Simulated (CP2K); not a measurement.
# PBE/DZVP-MOLOPT-SR-GTH (core potential) run of C2H3N (isocyanomethane)

What is the energy change on altering one bond length of C2H3N (isocyanomethane) at PBE/DZVP-MOLOPT-SR-GTH (core potential)? 

The calculation is run with CP2K 2026.2.

**Measured values to compare with.**

From NIST CCCBDB, for the gas: dipole moment 3.85 D.

The runs below are set against these values where they give the same quantity.

## (1) Starting point

C2H3N: 6 atoms, total charge 0, spin state singlet. As SMILES, `[C-]#[N+]C`. The coordinates come from a PBE0-D4/def2-TZVP relaxation.

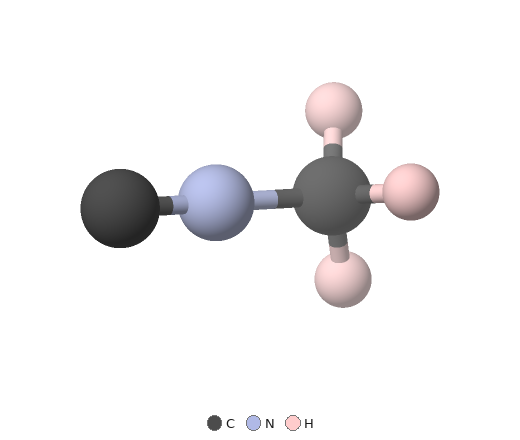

The structure, seen from a chosen angle (carbon dark grey, nitrogen light blue, hydrogen pink).

## (2) A single-point energy at PBE/DZVP-MOLOPT-SR-GTH (core potential)

The input, job.inp:

```
&GLOBAL
 PROJECT_NAME job
 RUN_TYPE ENERGY
 PRINT_LEVEL MEDIUM
&END GLOBAL
&FORCE_EVAL
 METHOD QUICKSTEP
 &DFT
  BASIS_SET_FILE_NAME BASIS_MOLOPT
  POTENTIAL_FILE_NAME GTH_POTENTIALS
  CHARGE 0
  MULTIPLICITY 1
  &QS
   METHOD GPW
   EPS_DEFAULT 1.0E-10
  &END QS
  &MGRID
   CUTOFF 400
   REL_CUTOFF 50
   NGRIDS 4
  &END MGRID
  &POISSON
   PERIODIC NONE
   POISSON_SOLVER MULTIPOLE
  &END POISSON
  &SCF
   SCF_GUESS ATOMIC
   EPS_SCF 1.0E-06
   MAX_SCF 30
   &OT ON
    MINIMIZER DIIS
    PRECONDITIONER FULL_SINGLE_INVERSE
   &END OT
   &OUTER_SCF
    EPS_SCF 1.0E-06
    MAX_SCF 8
   &END OUTER_SCF
  &END SCF
  &XC
   &XC_FUNCTIONAL PBE
   &END XC_FUNCTIONAL
  &END XC
  &PRINT
   &MOMENTS
    PERIODIC F
    REFERENCE COM
    MAX_MOMENT 1
   &END MOMENTS
   &MO_CUBES
    NLUMO 3
    NHOMO -1
    WRITE_CUBE F
   &END MO_CUBES
   &HIRSHFELD OFF
   &END HIRSHFELD
  &END PRINT
 &END DFT
 &SUBSYS
  &CELL
   ABC [angstrom] 8.9 9.9 8.8
   PERIODIC NONE
  &END CELL
  &COORD
   UNIT bohr
   C      1.5107227    -3.2563761     1.6705935
   N      0.6712496    -1.4471523     0.7423978
   C     -0.3449128     0.7433994    -0.3813845
   H     -2.1368645     0.2952697    -1.2964088
   H      0.9653666     1.4799390    -1.7920273
   H     -0.6655804     2.1849202     1.0568104
  &END COORD
  &TOPOLOGY
   &CENTER_COORDINATES
   &END CENTER_COORDINATES
  &END TOPOLOGY
  &KIND C
   BASIS_SET DZVP-MOLOPT-SR-GTH-q4
   POTENTIAL GTH-PBE-q4
  &END KIND
  &KIND N
   BASIS_SET DZVP-MOLOPT-SR-GTH-q5
   POTENTIAL GTH-PBE-q5
  &END KIND
  &KIND H
   BASIS_SET DZVP-MOLOPT-SR-GTH-q1
   POTENTIAL GTH-PBE-q1
  &END KIND
 &END SUBSYS
&END FORCE_EVAL
```

Launch:

```bash
$ OMP_NUM_THREADS=1 cp2k.psmp job.inp > job.out
```

Standard output:

```text
CP2K| version string:                                       CP2K version 2026.2
[...]
 GLOBAL| Method name                                                        CP2K
[...]
 GLOBAL| Run type                                                         ENERGY
[...]
 DFT| Spin restricted Kohn-Sham (RKS) calculation                            RKS
 DFT| Multiplicity                                                             1
[...]
 DFT| Charge                                                                   0
[...]
 FUNCTIONAL| PBE:
 QS| Method:                                                                 GPW
[...]
 QS| Density cutoff [a.u.]:                                                200.0
[...]
 QS| Relative density cutoff [a.u.]:                                        25.0
[...]
                             - Atoms:                                          6
[...]
                             - Spherical basis functions:                     54
[...]
 Number of electrons:                                                         16
[...]
     1 OT DIIS     0.80E-01    0.9     0.17466784       -20.7577652430 -2.08E+01
[...]
     5 OT DIIS     0.80E-01    0.9     0.00000067       -23.0319197215 -8.87E-11
  *** SCF run converged in     5 steps ***
[...]
  Overlap energy of the core charge distribution:               0.00000669602040
  Self energy of the core charge distribution:                -55.75205656988400
  Core Hamiltonian energy:                                     17.02646732690202
  Hartree energy:                                              22.69513683367400
  Exchange-correlation energy:                                 -7.00147400822614
  Total energy:                                               -23.03191972151372
[...]
                     Mulliken Population Analysis
 #  Atom  Element  Kind  Atomic population                           Net charge
       1     C        1          3.764095                              0.235905
       2     N        2          5.295173                             -0.295173
       3     C        1          4.226256                             -0.226256
       4     H        3          0.904848                              0.095152
       5     H        3          0.904854                              0.095146
       6     H        3          0.904775                              0.095225
 # Total charge                             16.000000                  0.000000
[...]
  Dipole moment [Debye]
    X= -0.1392853E+01 Y=  0.2995784E+01 Z= -0.1541667E+01  Total=      3.6457505
[...]
 HOMO - LUMO gap [eV] :    6.802950
 ENERGY| Total FORCE_EVAL ( QS ) energy [hartree]            -23.031919721513720
[...]
```

It took 33 s on 1 thread of Arm Neoverse V1, shared host; peak memory 0.62 GiB.

## (3) The distorted shape

The input, calc.inp:

```
&GLOBAL
   PROJECT_NAME calc
   RUN_TYPE ENERGY
   PRINT_LEVEL MEDIUM
&END GLOBAL

&FORCE_EVAL
   METHOD Quickstep
   &DFT
      BASIS_SET_FILE_NAME BASIS_MOLOPT
      POTENTIAL_FILE_NAME GTH_POTENTIALS
      CHARGE 0
      MULTIPLICITY 1
      &QS
         METHOD GPW
         EPS_DEFAULT 1.0E-10
      &END QS
      ! plane-wave cutoff in Ry
      &MGRID
         CUTOFF 400
         REL_CUTOFF 50
         NGRIDS 4
      &END MGRID
      ! no periodic images
      &POISSON
         PERIODIC NONE
         POISSON_SOLVER MULTIPOLE
      &END POISSON
      ! self-consistent field
      &SCF
         SCF_GUESS ATOMIC
         EPS_SCF 1.0E-06
         MAX_SCF 100
         ADDED_MOS 10
         &DIAGONALIZATION
            ALGORITHM STANDARD
         &END DIAGONALIZATION
         &MIXING
            METHOD DIRECT_P_MIXING
            ALPHA 0.4
         &END MIXING
      &END SCF
      &XC
         &XC_FUNCTIONAL PBE
         &END XC_FUNCTIONAL
      &END XC
      &PRINT
         &MOMENTS
            PERIODIC F
            REFERENCE COM
            MAX_MOMENT 1
         &END MOMENTS
         &MO ON
            ENERGIES T
            OCCUPATION_NUMBERS T
            NDIGITS 6
            &EACH
               QS_SCF 0
            &END EACH
            ADD_LAST NUMERIC
         &END MO
         &HIRSHFELD OFF
         &END HIRSHFELD
      &END PRINT
   &END DFT
   ! atoms, cell and kinds
   &SUBSYS
      &CELL
         ABC [angstrom] 9.2 9.9 8.8
         PERIODIC NONE
      &END CELL
      &COORD
         C      1.083946    -1.652051     1.029317
         N      0.639716    -0.694651     0.538137
         C      0.101986     0.464539    -0.056543
         H     -1.130780     0.156250    -0.686030
         H      0.795356     0.854299    -0.803023
         H     -0.067704     1.227359     0.704517
      &END COORD
      &TOPOLOGY
         &CENTER_COORDINATES
         &END CENTER_COORDINATES
      &END TOPOLOGY
      &KIND C
         BASIS_SET DZVP-MOLOPT-SR-GTH-q4
         POTENTIAL GTH-PBE-q4
      &END KIND
      &KIND N
         BASIS_SET DZVP-MOLOPT-SR-GTH-q5
         POTENTIAL GTH-PBE-q5
      &END KIND
      &KIND H
         BASIS_SET DZVP-MOLOPT-SR-GTH-q1
         POTENTIAL GTH-PBE-q1
      &END KIND
   &END SUBSYS
&END FORCE_EVAL
```

Launch:

```bash
$ OMP_NUM_THREADS=1 cp2k.psmp -i calc.inp > calc.out 2>&1
```

Standard output:

```text
CP2K| version string:                                       CP2K version 2026.2
[...]
 GLOBAL| Method name                                                        CP2K
[...]
 GLOBAL| Run type                                                         ENERGY
[...]
 DFT| Spin restricted Kohn-Sham (RKS) calculation                            RKS
 DFT| Multiplicity                                                             1
[...]
 DFT| Charge                                                                   0
[...]
 FUNCTIONAL| PBE:
 QS| Method:                                                                 GPW
[...]
 QS| Density cutoff [a.u.]:                                                200.0
[...]
 QS| Relative density cutoff [a.u.]:                                        25.0
[...]
                             - Atoms:                                          6
[...]
                             - Spherical basis functions:                     54
[...]
 Number of electrons:                                                         16
[...]
     1 P_Mix/Diag. 0.40E+00    1.0     0.90446535       -22.3373031768 -2.23E+01
[...]
    14 DIIS/Diag.  0.10E-05    1.0     0.00000064       -22.9959126869 -6.31E-12
  *** SCF run converged in    14 steps ***
[...]
  Overlap energy of the core charge distribution:               0.00000638987414
  Self energy of the core charge distribution:                -55.75205656988400
  Core Hamiltonian energy:                                     16.80533813560119
  Hartree energy:                                              22.87085848990597
  Exchange-correlation energy:                                 -6.92005913244500
  Total energy:                                               -22.99591268694768
[...]
                     Mulliken Population Analysis
 #  Atom  Element  Kind  Atomic population                           Net charge
       1     C        1          3.763264                              0.236736
       2     N        2          5.329671                             -0.329671
       3     C        1          4.272058                             -0.272058
       4     H        3          0.815478                              0.184522
       5     H        3          0.909811                              0.090189
       6     H        3          0.909718                              0.090282
 # Total charge                             16.000000                 -0.000000
[...]
  Dipole moment [Debye]
    X= -0.1424321E+01 Y=  0.2910774E+01 Z= -0.1539128E+01  Total=      3.5875073
 ENERGY| Total FORCE_EVAL ( QS ) energy [hartree]            -22.995912686947683
[...]
```

Wall time 15 s (1 thread of Arm Neoverse V1, shared host); peak memory 0.67 GiB.

## (4) Summary of results

Level: PBE/DZVP-MOLOPT-SR-GTH (core potential).

```
                                                         quantity         value
                                        first shape: total energy  -23.03192 Eh
                                       first shape: dipole moment        3.65 D
                                         first shape: HOMO energy      -6.66 eV
                                         first shape: LUMO energy       0.14 eV
                                       first shape: HOMO–LUMO gap       6.80 eV
                                    distorted shape: total energy  -22.99591 Eh
                                   distorted shape: dipole moment        3.59 D
                                     distorted shape: HOMO energy      -6.70 eV
                                     distorted shape: LUMO energy      -0.49 eV
                                   distorted shape: HOMO–LUMO gap       6.20 eV
energy change with the C3–H4 bond stretched from 1.091 to 1.418 Å      0.980 eV
```

**Reading.** With the C3–H4 bond stretched from 1.091 to 1.418 Å the energy rises by 0.98 eV (94.5 kJ/mol). The first shape isn't relaxed at this level, so the change isn't measured from a minimum. Experiment gives 3.85 D for the dipole moment (NIST CCCBDB), so the computed value is 0.20 D (5 %) too low.
